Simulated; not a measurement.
# How the atoms sit in Cs₃Bi₂Cl₉

Cs₃Bi₂Cl₉ in the trigonal space group P321, a = 7.688 Å and c = 9.509 Å. The picture shows the structure after relaxing cell and atoms with r²SCAN.

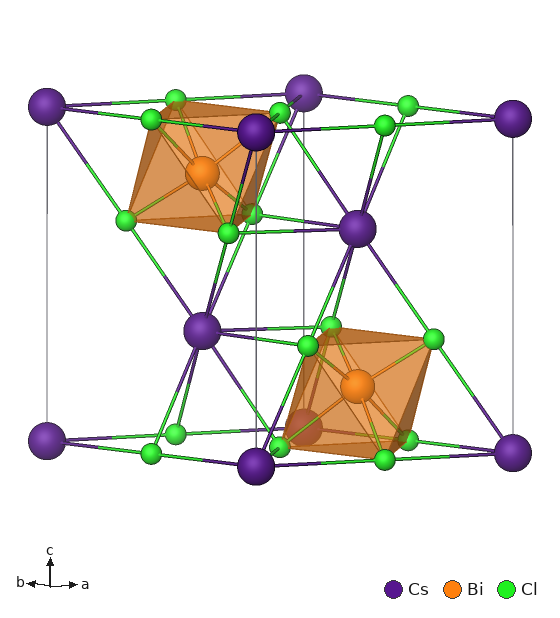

The Bi atoms sit inside the shaded polyhedra. Thin lines mark the conventional cell.

Around each Cs lie twelve Cl, at the corners of a cuboctahedron, 3.77–3.93 Å away. Each Bi has six Cl neighbours, three at 2.59 Å and three at 2.84 Å, at the corners of a distorted octahedron. The CsCl₁₂ cuboctahedra share faces and corners with one another. The BiCl₆ octahedra share corners with one another. Taken together, the bonds run through the whole crystal in three dimensions.

With 1 formula unit in a cell of 486.7 Å³ the density is 3.88 g/cm³. The structure is taken as given: this run doesn't tell whether it is the form that the compound takes at room conditions.

Measured cost: 4.6 min on 1 thread of Intel Xeon Platinum 8488C (Sapphire Rapids), shared host (cell relaxation, r2SCAN, Cs3Bi2Cl9, 14 atoms, k-mesh 4×4×3, cutoff 500 eV).
